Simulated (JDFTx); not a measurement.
# Band-structure run of InP

The run: band-structure run of InP (P6₃mc, 4 atoms in the cell). Method and program: Kohn-Sham DFT of a periodic cell, BLYP, PseudoDojo-SR-PBE-0.5-standard, no spin polarisation (JDFTx 1.7.0 (patched build)).

The structure derives from a Materials Project entry.

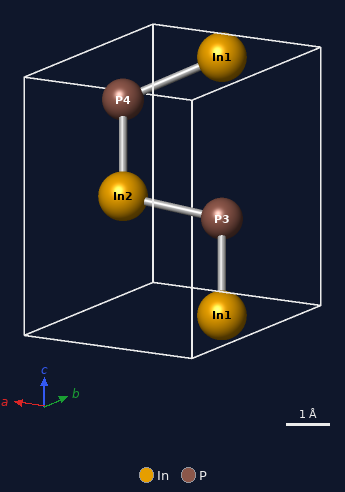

Figure 1. The input geometry (ball-and-stick view of the cell of the calculation, seen at an oblique angle; atoms are numbered from 1 in the order of the input).

### The input
```
lattice \
    7.8765875919    -3.9382937958     0.0000000000 \
    0.0000000000     6.8213249496     0.0000000000 \
    0.0000000000     0.0000000000    12.9257079275
coords-type Cartesian
ion In    -0.0000000003     4.5475499666     0.0025366702 1
ion In     3.9382937964     2.2737749830     6.4653906339 1
ion P     -0.0000000003     4.5475499666     4.8446167283 1
ion P      3.9382937964     2.2737749830    11.3074706921 1

ion-species pseudo/In.upf
ion-species pseudo/P.upf
elec-cutoff 35 280
elec-ex-corr gga-x-b88 gga-c-lyp
elec-smearing Fermi 0.0018374661
elec-n-bands 25
electronic-minimize nIterations 30 energyDiffThreshold 1e-06
davidson-band-ratio 1.3
forces-output-coords Cartesian
include path.kpoints
symmetries none
fix-electron-density run.$VAR

dump-name bands.$VAR
dump End Ecomponents EigStats BandEigs Kpoints Forces
```

### File path.kpoints
```
kpoint +0.0000000000 +0.0000000000 +0.0000000000 0.020000000000
kpoint +0.0833333333 +0.0000000000 +0.0000000000 0.020000000000
kpoint +0.1666666667 +0.0000000000 +0.0000000000 0.020000000000
kpoint +0.2500000000 +0.0000000000 +0.0000000000 0.020000000000
kpoint +0.3333333333 +0.0000000000 +0.0000000000 0.020000000000
kpoint +0.4166666667 +0.0000000000 +0.0000000000 0.020000000000
kpoint +0.5000000000 +0.0000000000 +0.0000000000 0.020000000000
kpoint +0.4444444444 +0.1111111111 +0.0000000000 0.020000000000
kpoint +0.3888888889 +0.2222222222 +0.0000000000 0.020000000000
kpoint +0.3333333333 +0.3333333333 +0.0000000000 0.020000000000
kpoint +0.2916666667 +0.2916666667 +0.0000000000 0.020000000000
kpoint +0.2500000000 +0.2500000000 +0.0000000000 0.020000000000
kpoint +0.2083333333 +0.2083333333 +0.0000000000 0.020000000000
kpoint +0.1666666667 +0.1666666667 +0.0000000000 0.020000000000
kpoint +0.1250000000 +0.1250000000 +0.0000000000 0.020000000000
kpoint +0.0833333333 +0.0833333333 +0.0000000000 0.020000000000
kpoint +0.0416666667 +0.0416666667 +0.0000000000 0.020000000000
kpoint +0.0000000000 +0.0000000000 +0.0000000000 0.020000000000
kpoint +0.0000000000 +0.0000000000 +0.1666666667 0.020000000000
kpoint +0.0000000000 +0.0000000000 +0.3333333333 0.020000000000
kpoint +0.0000000000 +0.0000000000 +0.5000000000 0.020000000000
kpoint +0.0714285714 +0.0000000000 +0.5000000000 0.020000000000
kpoint +0.1428571429 +0.0000000000 +0.5000000000 0.020000000000
kpoint +0.2142857143 +0.0000000000 +0.5000000000 0.020000000000
kpoint +0.2857142857 +0.0000000000 +0.5000000000 0.020000000000
kpoint +0.3571428571 +0.0000000000 +0.5000000000 0.020000000000
kpoint +0.4285714286 +0.0000000000 +0.5000000000 0.020000000000
kpoint +0.5000000000 +0.0000000000 +0.5000000000 0.020000000000
kpoint +0.4583333333 +0.0833333333 +0.5000000000 0.020000000000
kpoint +0.4166666667 +0.1666666667 +0.5000000000 0.020000000000
kpoint +0.3750000000 +0.2500000000 +0.5000000000 0.020000000000
kpoint +0.3333333333 +0.3333333333 +0.5000000000 0.020000000000
kpoint +0.2962962963 +0.2962962963 +0.5000000000 0.020000000000
kpoint +0.2592592593 +0.2592592593 +0.5000000000 0.020000000000
kpoint +0.2222222222 +0.2222222222 +0.5000000000 0.020000000000
kpoint +0.1851851852 +0.1851851852 +0.5000000000 0.020000000000
kpoint +0.1481481481 +0.1481481481 +0.5000000000 0.020000000000
kpoint +0.1111111111 +0.1111111111 +0.5000000000 0.020000000000
kpoint +0.0740740741 +0.0740740741 +0.5000000000 0.020000000000
kpoint +0.0370370370 +0.0370370370 +0.5000000000 0.020000000000
kpoint +0.0000000000 +0.0000000000 +0.5000000000 0.020000000000
kpoint +0.5000000000 +0.0000000000 +0.5000000000 0.020000000000
kpoint +0.5000000000 +0.0000000000 +0.3333333333 0.020000000000
kpoint +0.5000000000 +0.0000000000 +0.1666666667 0.020000000000
kpoint +0.5000000000 +0.0000000000 +0.0000000000 0.020000000000
kpoint +0.3333333333 +0.3333333333 +0.0000000000 0.020000000000
kpoint +0.3333333333 +0.3333333333 +0.1250000000 0.020000000000
kpoint +0.3333333333 +0.3333333333 +0.2500000000 0.020000000000
kpoint +0.3333333333 +0.3333333333 +0.3750000000 0.020000000000
kpoint +0.3333333333 +0.3333333333 +0.5000000000 0.020000000000
```

Run as:
```bash
jdftx -c 1 -i bands.in -o bands.out
```

### What the program printed
```
*************** JDFTx 1.7.0 (patched build) ***************

Input parsed successfully to the following command list (including defaults):
[... the input with its defaults ...]

---------- Initializing the Grid ----------
R =
[      7.87659     -3.93829            0  ]
[            0      6.82132            0  ]
[            0            0      12.9257  ]
unit cell volume = 694.482
G =
[   0.797704   0.460555         -0  ]
[          0   0.921109          0  ]
[          0         -0     0.4861  ]
Minimum fftbox size, Smin = [  60  60  100  ]
Chosen fftbox size, S = [  60  60  100  ]

---------- Initializing tighter grid for wavefunction operations ----------
R =
[      7.87659     -3.93829            0  ]
[            0      6.82132            0  ]
[            0            0      12.9257  ]
unit cell volume = 694.482
G =
[   0.797704   0.460555         -0  ]
[          0   0.921109          0  ]
[          0         -0     0.4861  ]
Minimum fftbox size, Smin = [  44  44  72  ]
Chosen fftbox size, S = [  48  48  72  ]

---------- Exchange Correlation functional ----------
Initialized LibXC exchange functional 'Becke 88'
Initialized LibXC correlation functional 'Lee, Yang & Parr'

---------- Setting up pseudopotentials ----------
Width of ionic core gaussian charges (only for fluid interactions / plotting) set to 0

Reading pseudopotential file 'pseudo/In.upf':
  'In' pseudopotential, 'PBE' functional
  Generated using ONCVPSP code by D. R. Hamann
  13 valence electrons, 3 orbitals, 6 projectors, 1001 radial grid points, with lMax = 2
    4D    l: 2   occupation: 10.0   eigenvalue: -0.684392
    5S    l: 0   occupation:  2.0   eigenvalue: -0.301765
    5P    l: 1   occupation:  1.0   eigenvalue: -0.092561
  Core radius for overlap checks: 2.17 bohrs.

Reading pseudopotential file 'pseudo/P.upf':
  'P' pseudopotential, 'PBE' functional
  Generated using ONCVPSP code by D. R. Hamann
  5 valence electrons, 2 orbitals, 6 projectors, 1001 radial grid points, with lMax = 2
    3S    l: 0   occupation:  2.0   eigenvalue: -0.513364
    3P    l: 1   occupation:  3.0   eigenvalue: -0.202372
  Core radius for overlap checks: 1.66 bohrs.

Initialized 2 species with 4 total atoms.

Folded 50 k-points by 1x1x1 to 50 k-points.

---------- Setting up k-points, bands, fillings ----------
No reducable k-points.
Computing the number of bands and number of electrons
Calculating initial fillings.
nElectrons:  36.000000   nBands: 25   nStates: 50

----- Setting up reduced wavefunction bases (one per k-point) -----
average nbasis = 6868.080 , ideal nbasis = 6868.426

---------- Setting up ewald sum ----------
Optimum gaussian width for ewald sums = 2.804059 bohr.
Real space sum over 1089 unit cells with max indices [  5  5  4  ]
Reciprocal space sum over 2873 terms with max indices [  6  6  8  ]

---------- Allocating electronic variables ----------
Reading n from file 'run.n' ... done
Initializing wave functions:  linear combination of atomic orbitals

----------- Band structure minimization -------------
Minimization will be done independently for each quantum number.

---- Minimization of quantum number:     0  [ +0.0000000 +0.0000000 +0.0000000 ]  0.040000000 ----
BandDavidson: Iter:   0  Eband: +0.068620691800463
BandDavidson: Iter:   1  Eband: +0.056358793694138  dEband: -1.226190e-02
BandDavidson: Iter:   2  Eband: +0.054422220444553  dEband: -1.936573e-03
BandDavidson: Iter:   3  Eband: +0.054012136502635  dEband: -4.100839e-04
[... 834 lines of inner loops ...]
BandDavidson: Iter:  11  Eband: +0.051811368329576  dEband: -1.449398e-06
BandDavidson: Iter:  12  Eband: +0.051810403045960  dEband: -9.652836e-07
BandDavidson: Converged (dEband<1.000000e-06)
	FillingsUpdate:  mu: +0.280650238  nElectrons: 36.000000
WARNING: these k-points are no uniform mesh, so that mu and the fillings of partly filled bands are only those of these points: take mu from the calculation that made the density or potential.

Dumping 'bands.eigStats' ...
	eMin: -0.262230 at state 44 ( [ +0.500000 +0.000000 +0.000000 ] spin 0 )
	HOMO: +0.269501 at state 0 ( [ +0.000000 +0.000000 +0.000000 ] spin 0 )
	mu  : +0.280650
	LUMO: +0.290011 at state 0 ( [ +0.000000 +0.000000 +0.000000 ] spin 0 )
	eMax: +0.561571 at state 43 ( [ +0.500000 +0.000000 +0.166667 ] spin 0 )
	HOMO-LUMO gap: +0.020510
	Optical gap  : +0.020510 at state 0 ( [ +0.000000 +0.000000 +0.000000 ] spin 0 )
Done!
```

### Summary

- outcome: converged
- space group (tolerance 0.01 Å): P6₃mc (186)
- electrons treated: 36
- Fermi energy: 7.634 eV
- gap on the band path: 0.56 eV
- hardware: 1 thread of Arm Neoverse V1, 24 GiB of memory available, shared host
- wall time: 2.5 min
- peak memory: 0.23 GiB
